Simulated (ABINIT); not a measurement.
# Excitons of CsSnBr3 (Pm-3m): kernels and approximations

Aim: the absorption spectrum of CsSnBr3 (Pm-3m) with electron-hole interaction, and what each part of the kernel does.

Method: PBE and many-body steps on it, plane waves, in ABINIT 10.8.3.

## Step 1: Set-up

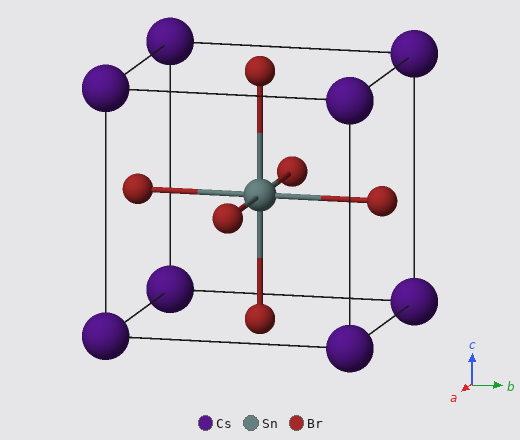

Start, viewed slightly off an axis; caesium purple, tin teal, bromine red. Some periodic images of atoms are drawn too.

The cell and positions are those that the Materials Project relaxed with its own functionals (PBE, PBE+U or r2SCAN), kept fixed. Spin-orbit coupling is left out unless a step names it.

## Step 2: Empty states on the mesh, 2×2×2 mesh, 347 bands

This step: ABINIT 10.8.3; DFT, PBE, plane waves, norm-conserving pseudopotentials.

The sums over transitions need many empty states on a uniform mesh; this step solves for them.

The input, run.abi:

```
acell 3*1.0 Angstrom
rprim 
  5.839005610000 0.000000000000 0.000000000000
  0.000000000000 5.839005610000 0.000000000000
  0.000000000000 0.000000000000 5.839005610000
ntypat 3
znucl 55 50 35
natom 5
typat 1 2 3 3 3
xred 
  0.000000000000 0.000000000000 0.000000000000
  0.500000000000 0.500000000000 0.500000000000
  0.500000000000 0.000000000000 0.500000000000
  0.500000000000 0.500000000000 0.000000000000
  0.000000000000 0.500000000000 0.500000000000
pp_dirpath "pseudos"
pseudos "Cs.upf, Sn.upf, Br.upf"
ecut 38
ngkpt 2 2 2
nshiftk 1
shiftk 0 0 0
kptopt 1
chksymbreak 0
iscf -2
irdden 1
istwfk *1
nband 347
nbdbuf 30
tolwfr 1e-09
nstep 60
prtvol 0
indata_prefix "in"
outdata_prefix "out"
tmpdata_prefix "tmp"
```

Run with:

```console
OMP_NUM_THREADS=1 mpirun -n 4 abinit run.abi > log
```

Numbers of over 12 decimals in the logs are rounded to 6 here.

What it wrote:

```text
.Version 10.8.3 of ABINIT. v10.8.2 released Aug 2026.

 Symmetries : space group Pm -3 m (#221); Bravais cP (primitive cubic)
[... echo of the input left out ...]
== DATASET  1 ==================================================================
-   mpi_nproc: 4, omp_nthreads: 1 (-1 if OMP is not activated)

--- !DatasetInfo
iteration_state: {dtset: 1, }
dimensions: {natom: 5, nkpt: 4, mband: 347, nsppol: 1, nspinor: 1, nspden: 1, mpw: 15155, }
cutoff_energies: {ecut:  38.0, pawecutdg:  -1.0, }
[...]
2.63113    2.63113    2.63113    2.63194    2.63194    2.63194    2.63518    2.63518
   2.63519    2.64785    2.64786    2.65276    2.65278    2.65291    2.65842    2.65844
   2.65855    2.68693    2.68807
 prteigrs : prtvol=0 or 1, do not print more k-points.

== END DATASET(S) ==============================================================
================================================================================

 -outvars: echo values of variables after computation  --------
            nband         347
             nkpt           4
          spgroup         221
 [... the other variables as echoed above ...]

 Calculation completed.
```

The job ended after 11 min (4 MPI ranks of Intel Xeon Platinum 8259CL at 2.50GHz (Skylake/Cascade Lake), shared host; peak memory 0.8 GiB).

Numbers from this step:

| Quantity | Value |
| --- | --- |
| gap | 0.5029 eV |
| k of the valence top | 0.5, 0.5, 0.5 |
| k of the conduction bottom | 0.5, 0.5, 0.5 |
| least direct gap | 0.5029 eV |
| k points computed | 4 |
| lowest point of the top converged band, above the valence top | 65.2866 eV |

On this mesh the gap is 0.503 eV.

The density comes from a self-consistent run that is not shown.

## Step 3: Screening, 2×2×2 mesh, 317 bands, screening to 119.7 eV

The RPA dielectric matrix is built and inverted for each q.

This step: RPA screening on PBE, plane waves, norm-conserving pseudopotentials.

Changes to run.abi since step 2:

```diff
@@ -23,10 +23,11 @@
 chksymbreak 0
-iscf -2
-irdden 1
 istwfk *1
-nband 347
-nbdbuf 30
-tolwfr 1e-09
-nstep 60
-prtvol 0
+occopt 1
+irdwfk 1
+optdriver 3
+nband 317
+ecuteps 4.4
+inclvkb 2
+awtr 1
+symchi 1
 indata_prefix "in"
```

What it wrote:

```text
.Version 10.8.3 of ABINIT. v10.8.2 released Aug 2026.

 Symmetries : space group Pm -3 m (#221); Bravais cP (primitive cubic)
[... echo of the input left out ...]
== DATASET  1 ==================================================================
-   mpi_nproc: 4, omp_nthreads: 1 (-1 if OMP is not activated)

--- !DatasetInfo
iteration_state: {dtset: 1, }
dimensions: {natom: 5, nkpt: 4, mband: 317, nsppol: 1, nspinor: 1, nspden: 1, mpw: 15155, }
cutoff_energies: {ecut:  38.0, pawecutdg:  -1.0, }
[...]
--------------------------------------------------------------------------------
[... chi0 elements left out ...]
 For q-point:  0.000010 0.000020 0.000030
  dielectric constant = 110.3422
  dielectric constant without local fields = 137.9075

  Average fulfillment of the sum rule on Im[epsilon] for q-point    1 :     59.76  [%]
[... wings left out ...]
  q-point number  2        q = ( 0.500000, 0.000000, 0.000000) [r.l.u.]
--------------------------------------------------------------------------------
[... chi0 elements left out ...]
  Average fulfillment of the sum rule on Im[epsilon] for q-point    2 :     63.60  [%]

 [... 2 further q-points ...]
```

It took 5.5 min on 4 MPI ranks; peak memory 3.9 GiB.

Numbers from this step:

```yaml
eps_infinity_with_local_fields_on_this_mesh_along_the_program_s_q_direction: 110.3
the_same_without_local_fields: 137.9
plasma_frequency: 23.83 eV
plane_waves_in_the_screening_matrix: 619
```

Local fields lower ε∞ by 20 %. The value itself is an artefact of the mesh, where one narrow direct gap carries too much weight.

## Step 4: Self-energy, 2×2×2 mesh, 317 bands, screening to 119.7 eV

The self-energy is evaluated for the states that the input lists, and the levels follow from it, in one-shot runs by the linearised quasiparticle equation.

This step: G0W0 on PBE, plane waves, norm-conserving pseudopotentials.

Changes to run.abi since step 3:

```diff
@@ -26,8 +26,17 @@
 irdwfk 1
-optdriver 3
+optdriver 4
 nband 317
+gwcalctyp 0
+ecutsigx 38
+symsigma 1
+nkptgw 2
+kptgw 
+  0.5000000000 0.5000000000 0.5000000000
+  0.0000000000 0.0000000000 0.0000000000
+bdgw 
+  38 44
+  39 44
 ecuteps 4.4
-inclvkb 2
-awtr 1
-symchi 1
+irdscr 1
+ppmodel 1
 indata_prefix "in"
```

What it wrote:

```text
.Version 10.8.3 of ABINIT. v10.8.2 released Aug 2026.

 Symmetries : space group Pm -3 m (#221); Bravais cP (primitive cubic)
[... echo of the input left out ...]
== DATASET  1 ==================================================================
-   mpi_nproc: 4, omp_nthreads: 1 (-1 if OMP is not activated)

--- !DatasetInfo
iteration_state: {dtset: 1, }
dimensions: {natom: 5, nkpt: 4, mband: 317, nsppol: 1, nspinor: 1, nspden: 1, mpw: 15155, }
cutoff_energies: {ecut:  38.0, pawecutdg:  -1.0, }
[...]
Band     E0 <VxcDFT>   SigX SigC(E0)      Z dSigC/dE  Sig(E)    E-E0       E
[...]
43   6.243  -6.532  -2.884  -3.461   0.833  -0.201  -6.376   0.156   6.399
       44   6.243  -6.532  -2.884  -3.461   0.833  -0.201  -6.376   0.156   6.399

== END DATASET(S) ==============================================================
================================================================================

 -outvars: echo values of variables after computation  --------
           etotal      0.0000000000E+00
            nband         317
             nkpt           4
          spgroup         221
 [... the other variables as echoed above ...]

 Calculation completed.
```

The job ended after 1.7 min (4 MPI ranks; peak memory 3.3 GiB).

This step gave:

```yaml
g0w0_gap_on_the_points_computed: 1.755 eV
starting_gap_on_the_mesh: 0.5029 eV
k_of_the_valence_top: 0.5, 0.5, 0.5
k_of_the_conduction_bottom: 0.5, 0.5, 0.5
least_direct_g0w0_gap_on_the_computed_points: 1.755 eV
```

The gap on the mesh goes from 0.50 eV to 1.75 eV, a correction of +1.25 eV.

The gap opens by 1.252 eV; the next steps shift the empty bands rigidly by 1.252 eV.

## Step 5: Excitons

Optical absorption needs the electron-hole interaction, solved here in a basis of vertical transitions on the mesh.

This step: Bethe-Salpeter equation on PBE with a scissors shift, plane waves, norm-conserving pseudopotentials.

Changes to run.abi since step 4:

```diff
@@ -26,17 +26,17 @@
 irdwfk 1
-optdriver 4
-nband 317
-gwcalctyp 0
-ecutsigx 38
-symsigma 1
-nkptgw 2
-kptgw 
-  0.5000000000 0.5000000000 0.5000000000
-  0.0000000000 0.0000000000 0.0000000000
-bdgw 
-  38 44
-  39 44
-ecuteps 4.4
+optdriver 99
+bs_calctype 1
+mbpt_sciss 1.252 eV
+bs_loband 33
+nband 50
+bs_exchange_term 1
+bs_coulomb_term 11
+bs_coupling 0
+bs_algorithm 1
+bs_freq_mesh 0 8 0.05 eV
+zcut 0.15 eV
+ecuteps 4
+ecutwfn 19
+inclvkb 2
 irdscr 1
-ppmodel 1
 indata_prefix "in"
```

What it wrote:

```text
.Version 10.8.3 of ABINIT. v10.8.2 released Aug 2026.

 Symmetries : space group Pm -3 m (#221); Bravais cP (primitive cubic)
[... echo of the input left out ...]
== DATASET  1 ==================================================================
-   mpi_nproc: 4, omp_nthreads: 1 (-1 if OMP is not activated)

--- !DatasetInfo
iteration_state: {dtset: 1, }
dimensions: {natom: 5, nkpt: 4, mband: 50, nsppol: 1, nspinor: 1, nspden: 1, mpw: 5400, }
cutoff_energies: {ecut:  19.0, pawecutdg:  -1.0, }
electrons: {nelect:   8.20000000E+01, charge:   0.00000000E+00, occopt:   1.00000000E+00, tsmear:   1.00000000E-02, }

 Exciton: Calculation of dielectric properties by solving the Bethe-Salpeter equation
 in frequency domain and reciprocal space on a transitions basis set.
 Based on a program developed by L. Reining, V. Olevano, F. Sottile,
 S. Albrecht, and G. Onida. Incorporated in ABINIT by M. Giantomassi.

.Using double precision arithmetic ; gwpc =  8

[... cell and pseudopotentials left out ...]
--------------------------------------------------------------------------------

 ==== K-mesh for the wavefunctions ====
 Number of points in the irreducible wedge :     4
[... list of points left out ...]
 Together with 48 symmetry operations and time-reversal symmetry
 yields     8 points in the full Brillouin Zone.

 ==== Q-mesh for the screening function ====
 Number of points in the irreducible wedge :     4
[... list of points left out ...]
 Together with 48 symmetry operations and time-reversal symmetry
 yields     8 points in the full Brillouin Zone.

 vcoul_init : cutoff-mode = AUXILIARY_FUNCTION
 q-points for optical limit:   1
     1)      0.000010    0.000020    0.000030
 setmesh: FFT mesh size selected  =    32x   32x   32
          total number of points  =        32768

 ==== Fundamental parameters for the solution of the Bethe-Salpeter equation: ====
 Algorithm: Direct diagonalization.
 Dimension of the v, W matrices,  npweps  = 485
 Cutoff for the wavefunctions,    npwwfn  = 5377
 Number of k-points in the IBZ,   nkibz   = 4
 Highest empty band included,     nband   = 50
 === Spin UP ===
 Number of resonant transitions          648
 Lowest occupied state                   33
 Highest occupied state                  41
 Lowest unoccupied state                 42
 Highest unoccupied state                50
 Minimum frequency [eV]           Emin    =   0.00
 Maximum frequency [eV]           Emax    =   8.00
 Frequency step [eV]              dE      =   0.05
 Lorentzian broadening [eV]       eta     =   0.15
 RPA L0 with KS energies and KS wavefunctions
 Scissors operator energy [eV] =          1.25
 Local fields effects (v term) included
 Excitonic effects (W term) included
 Full W_GG' included
 W is read from an external SCR file
 Resonant-only calculation (Hermitian case)

 Calculating epsilon_Macro(q-->0,w), along the following directions:
 q = (  1.756135  0.000000  0.000000) [r.l.u.]
 q = (  0.000000  1.756135  0.000000) [r.l.u.]
 q = (  0.000000  0.000000  1.756135) [r.l.u.]
 q = (  1.756135  0.000000  0.000000) [r.l.u.]
 q = (  0.000000  1.756135  0.000000) [r.l.u.]
 q = (  0.000000  0.000000  1.756135) [r.l.u.]
 Number of electrons calculated from density =   81.4969; Expected =   82.0000
 average of density, n =  0.060664
 r_s =    1.5788
 omega_plasma =   23.7585 [eV]

. Writing resonant excitonic Hamiltonian on file out_BSR; file size=   0.00 [Gb].
 Direct diagonalization of the resonant excitonic Hamiltonian, Matrix size= 648
. Using LAPACK sequential version.
 Excitonic eigenvalues in eV up to n=   32
   1.65422   1.65426   1.65435   3.06450   3.06451   3.06459   3.24831   3.24838
   3.24844   4.07296   4.07297   4.07297   4.07851   4.07854   4.07858   4.18867
   4.18868   4.19391   4.51927   4.51937   4.51946   4.79923   4.79924   4.79925
   4.80005   4.80006   4.80009   4.96429   4.96435   4.96447   4.96486   4.96492

 First excitonic eigenvalue=    1.65 [eV]
 Last  excitonic eigenvalue=   12.23 [eV]

 GW  direct gap       1.75  0.00 [eV]
 EXC direct gap       1.65  0.00 [eV]
 EXC binding energy   0.10  0.00 [eV]

 Excitonic eigenvalues up to the GW energy gap [eV]
  1 (  1.65  0.00)
  2 (  1.65  0.00)
  3 (  1.65  0.00)

 Macroscopic dielectric function:
 omega [eV] <KS_RPA_nlf>  <GW_RPA_nlf>  <BSE>
   0.0000 126.0517   0.0000  43.3830   0.0000  49.9721   0.0000
   0.0500 126.7602   6.3877  43.4121   0.1796  50.0124   0.2501
   0.1000 128.8976  13.3750  43.4995   0.3609  50.1337   0.5028
   0.1500 132.4811  21.6840  43.6462   0.5455  50.3373   0.7609
   0.2000 137.4595  32.3145  43.8533   0.7353  50.6251   1.0273
   0.2500 143.5054  46.7632  44.1228   0.9322  51.0002   1.3050
   0.3000 149.4695  67.2852  44.4571   1.1383  51.4666   1.5974
   0.3500 152.0447  96.8686  44.8595   1.3558  52.0292   1.9085
   0.4000 143.2315 137.3648  45.3337   1.5875  52.6944   2.2426
   0.4500 109.5467 181.9363  45.8847   1.8364  53.4697   2.6048

 Writing KS-RPA macroscopic dielectric function without local fields to file: out_RPA_NLF_MDF
 Writing GW-RPA macroscopic dielectric function without local fields to file: out_GW_NLF_MDF
 Writing EXC Macroscopic dielectric function to file: out_EXC_MDF

== END DATASET(S) ==============================================================
================================================================================

 -outvars: echo values of variables after computation  --------
           etotal      0.0000000000E+00
            nband          50
             nkpt           4
          spgroup         221
 [... the other variables as echoed above ...]

 Calculation completed.
```

The job ended after 45 s (4 MPI ranks; peak memory 0.76 GiB; 3 min of CPU time).

Numbers from this step:

```
direct gap of the transition levels                            : 1.755 eV
transitions in the window                                      : 648
first strong exciton (over a fiftieth of the strongest listed) : 1.654 eV
lowest state                                                   : 1.654 eV
binding of the lowest state below the direct gap               : 0.1008 eV
Coulomb term of one mesh cell                                  : 0.03174 eV
```

The lowest state lies at 1.654 eV, 0.101 eV under the direct gap.

Lines within 3 meV are set at the lowest of them, and the highest group, which the list may cut short, is left out; lines within 3 meV are set at the lowest of them, and the highest group, which the list may cut short, is left out. Lines of the exciton spectrum (strongest = 100):

```
position (eV)  lines merged  oscillator strength, relative
        1.654             3                            100
        3.064             3                            8.2
        3.248             3                            0.0
        4.073             3                            0.0
```

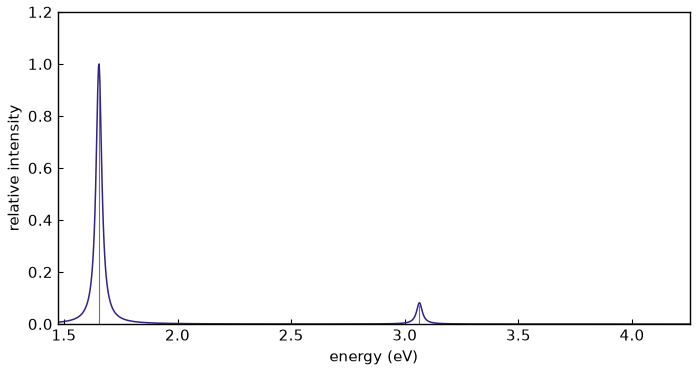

The exciton spectrum, broadened with Lorentzians of width 0.030 eV; bars mark the lines.

The ε₂ has structure finer than the step of the table below, so its rows give means over 0.5 eV, whole bins alone (the curve runs from 0 to 7.95 eV). Peaks (eV: height): BSE 1.65: 251; no electron-hole interaction 1.75: 210, 3.25: 44.3; Kohn-Sham, no shift 0.50: 206, 2.00: 43.7.

Mean over the three Cartesian directions of q; broadening 0.15 eV; transition window only. Limits: finite bands, cutoff and mesh; no spin-orbit coupling; coarse k mesh. The ε₂ by photon energy; means over each step:

| photon energy (eV) | BSE | no electron-hole interaction | Kohn-Sham, no shift |
| --- | --- | --- | --- |
| 0.5 | 3.19 | 2.22 | 125 |
| 1.0 | 13.7 | 8.42 | 20.9 |
| 1.5 | 133 | 78.6 | 8.21 |
| 2.0 | 57.4 | 82.8 | 27.6 |
| 2.5 | 9.73 | 10.8 | 5.80 |
| 3.0 | 15.5 | 19.2 | 5.09 |
| 3.5 | 4.90 | 18.1 | 13.5 |
| 4.0 | 4.81 | 4.55 | 8.18 |
| 4.5 | 8.01 | 9.64 | 6.47 |
| 5.0 | 2.88 | 11.9 | 2.31 |
| 5.5 | 1.98 | 8.35 | 0.918 |
| 6.0 | 1.71 | 2.99 | 0.957 |
| 6.5 | 1.71 | 1.82 | 1.71 |
| 7.0 | 0.723 | 0.781 | 3.20 |
| 7.5 | 1.90 | 1.49 | 3.26 |

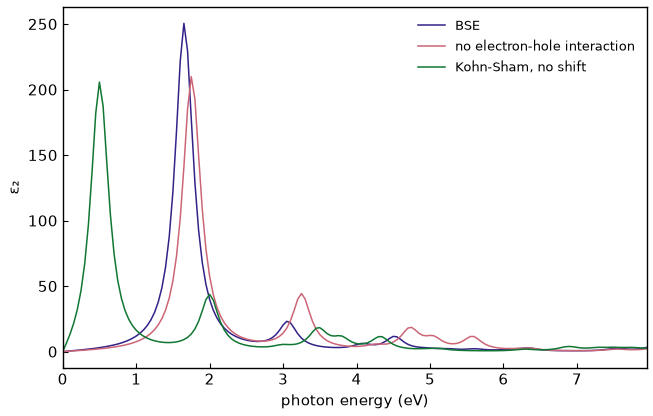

ε₂, plotted against photon energy.

## Step 6: Triplet (no exchange term)

Changes to run.abi since step 5:

```diff
@@ -29,5 +29,5 @@
 mbpt_sciss 1.252 eV
-bs_loband 33
-nband 50
-bs_exchange_term 1
+bs_loband 36
+nband 44
+bs_exchange_term 0
 bs_coulomb_term 11
@@ -35,3 +35,3 @@
 bs_algorithm 1
-bs_freq_mesh 0 8 0.05 eV
+bs_freq_mesh 0 6 0.05 eV
 zcut 0.15 eV
```

What it wrote:

```text
.Version 10.8.3 of ABINIT. v10.8.2 released Aug 2026.

 Symmetries : space group Pm -3 m (#221); Bravais cP (primitive cubic)
[... echo of the input left out ...]
== DATASET  1 ==================================================================
-   mpi_nproc: 4, omp_nthreads: 1 (-1 if OMP is not activated)

--- !DatasetInfo
iteration_state: {dtset: 1, }
dimensions: {natom: 5, nkpt: 4, mband: 44, nsppol: 1, nspinor: 1, nspden: 1, mpw: 5400, }
cutoff_energies: {ecut:  19.0, pawecutdg:  -1.0, }
electrons: {nelect:   8.20000000E+01, charge:   0.00000000E+00, occopt:   1.00000000E+00, tsmear:   1.00000000E-02, }

 Exciton: Calculation of dielectric properties by solving the Bethe-Salpeter equation
 in frequency domain and reciprocal space on a transitions basis set.
 Based on a program developed by L. Reining, V. Olevano, F. Sottile,
 S. Albrecht, and G. Onida. Incorporated in ABINIT by M. Giantomassi.

.Using double precision arithmetic ; gwpc =  8

[... cell and pseudopotentials left out ...]
--------------------------------------------------------------------------------

 ==== K-mesh for the wavefunctions ====
 Number of points in the irreducible wedge :     4
[... list of points left out ...]
 Together with 48 symmetry operations and time-reversal symmetry
 yields     8 points in the full Brillouin Zone.

 ==== Q-mesh for the screening function ====
 Number of points in the irreducible wedge :     4
[... list of points left out ...]
 Together with 48 symmetry operations and time-reversal symmetry
 yields     8 points in the full Brillouin Zone.

 vcoul_init : cutoff-mode = AUXILIARY_FUNCTION
 q-points for optical limit:   1
     1)      0.000010    0.000020    0.000030
 setmesh: FFT mesh size selected  =    32x   32x   32
          total number of points  =        32768
[...]
q = (  0.000000  0.000000  1.756135) [r.l.u.]
 Number of electrons calculated from density =   81.4969; Expected =   82.0000
 average of density, n =  0.060664
 r_s =    1.5788
 omega_plasma =   23.7585 [eV]

. Writing resonant excitonic Hamiltonian on file out_BSR; file size=   0.00 [Gb].
 Direct diagonalization of the resonant excitonic Hamiltonian, Matrix size= 144
. Using LAPACK sequential version.
 Excitonic eigenvalues in eV up to n=   32
   1.49039   1.49039   1.49039   2.98373   2.98373   2.98378   3.24103   3.24107
   3.24107   4.01245   4.01245   4.01245   4.02064   4.02065   4.02065   4.18859
   4.18859   4.19813   4.58155   4.58155   4.58158   4.79142   4.79142   4.79143
   4.79249   4.79250   4.79250   4.97222   4.97222   4.97222   4.99434   4.99434

 First excitonic eigenvalue=    1.49 [eV]
 Last  excitonic eigenvalue=    8.81 [eV]

 GW  direct gap       1.75  0.00 [eV]
 EXC direct gap       1.49  0.00 [eV]
 EXC binding energy   0.26  0.00 [eV]

 Excitonic eigenvalues up to the GW energy gap [eV]
  1 (  1.49  0.00)
  2 (  1.49  0.00)
  3 (  1.49  0.00)

 Macroscopic dielectric function:
 omega [eV] <KS_RPA_nlf>  <GW_RPA_nlf>  <BSE>
   0.0000 124.8620   0.0000  42.4197   0.0000  53.9381   0.0000
   0.0500 125.5704   6.3870  42.4487   0.1793  53.9929   0.3428
   0.1000 127.7074  13.3736  42.5360   0.3602  54.1579   0.6901
[...]
0.4000 142.0343 137.3592  44.3668   1.5848  57.6845   3.1602
   0.4500 108.3475 181.9299  44.9167   1.8332  58.7682   3.7002

 Writing KS-RPA macroscopic dielectric function without local fields to file: out_RPA_NLF_MDF
 Writing GW-RPA macroscopic dielectric function without local fields to file: out_GW_NLF_MDF
 Writing EXC Macroscopic dielectric function to file: out_EXC_MDF

== END DATASET(S) ==============================================================
================================================================================

 -outvars: echo values of variables after computation  --------
           etotal      0.0000000000E+00
            nband          44
             nkpt           4
          spgroup         221
 [... the other variables as echoed above ...]

 Calculation completed.
```

It took 11 s on 4 MPI ranks; peak memory 0.66 GiB; 42 s of CPU time.

The lowest triplet lies at 1.490 eV; without spin-orbit coupling triplets are dark, so no spectrum is read.

(Part 1 of 2 ends here.)

[Paths, hosts, dates, memory and timing lines, banners, echoed tables and standing remarks are left out of the program output.]

[Logs are printed without paths, hosts, clocks, repeated set-up lines and the standing remarks that a program may print on its own settings, such as how far it seeks lower states.]

[Runs of the session that timed out or met a known fault of the program may be left out.]

[Hosts, paths, dates, database ids (printed as entryN), source tags and the programs' standing remarks are cut or masked in the printed files.]

[G0W0 gaps are taken among the corrected bands and points alone; a level outside them can change the order at an edge.]

[Where the unnamed code stands beside ABINIT at settings called matched, ABINIT's density can come from a denser mesh and the files from another edition; pairs whose starting gaps differed by over 0.03 eV were left out, so agreement reads better than it is.]
